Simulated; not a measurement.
# Li interstitial in ZnO: how the atoms around it move

A Li interstitial in ZnO, a crystal with space group P6₃mc: charge state +1, in a supercell of 73 atoms. The atoms were relaxed with r²SCAN.

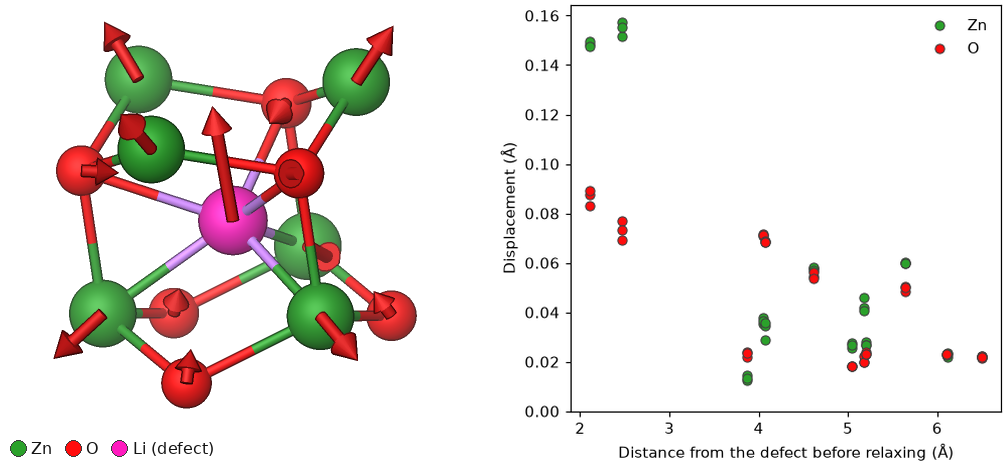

Left: the surroundings of the defect before relaxing, with arrows 6 times as long as the displacements. Right: how far each other atom moves.

The nearest neighbours of the Li atom are three O and three Zn. Some of them move toward it and others away: O from 2.11 Å to 1.91–1.92 Å; Zn from 2.11 Å to 2.39–2.40 Å. Three Zn from farther out come as near as that, 2.45–2.46 Å away. Li itself leaves the site's centre by 0.27 Å. The largest displacement of another atom is 0.16 Å; beyond 4.9 Å, half the shortest distance between a defect and its periodic image, no atom moves by more than 0.07 Å.

The run (relaxation of atoms, r2SCAN, LiZn36O36, 73 atoms, charge +1, k-mesh 1×1×1, cutoff 500 eV) took 4 min on 4 threads of Arm Neoverse V1, shared host.
